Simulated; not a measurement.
# Relaxation around a Cu interstitial in BP

A Cu interstitial in BP, a crystal with space group F4̄3m: neutral, in a supercell of 55 atoms whose total spin moment was set to 1 μB. The atoms were relaxed with r²SCAN.

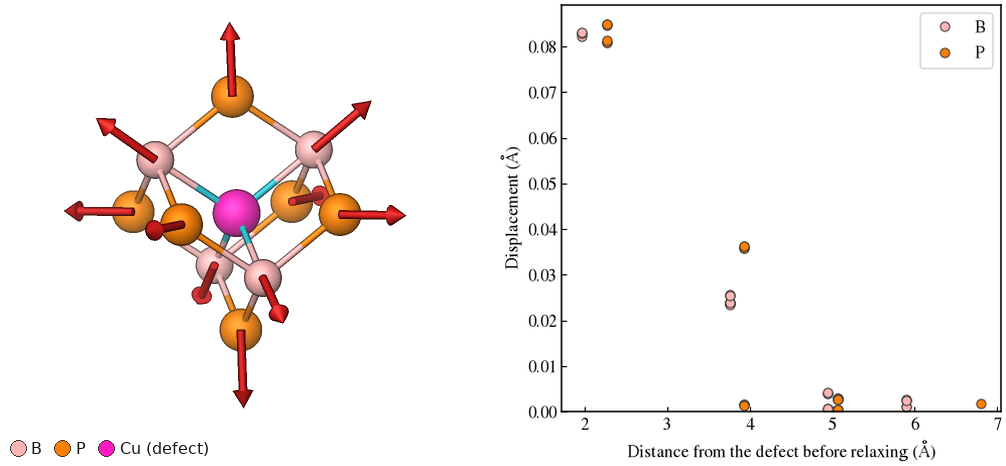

Left: the surroundings of the defect before relaxing, with arrows 18 times as long as the displacements. Right: how far each other atom moves.

The nearest neighbours of the Cu atom are four B. Their distance from it grows from 1.96 to 2.05 Å on average. The largest displacement of another atom is 0.08 Å; beyond 4.8 Å, half the shortest distance between a defect and its periodic image, no atom moves by more than 0.01 Å.

Measured cost: 7.5 min on 4 threads of Arm Neoverse V1, shared host (relaxation of atoms, r2SCAN, spin-polarised, CuB27P27, 55 atoms, k-mesh 2×2×2, cutoff 500 eV).
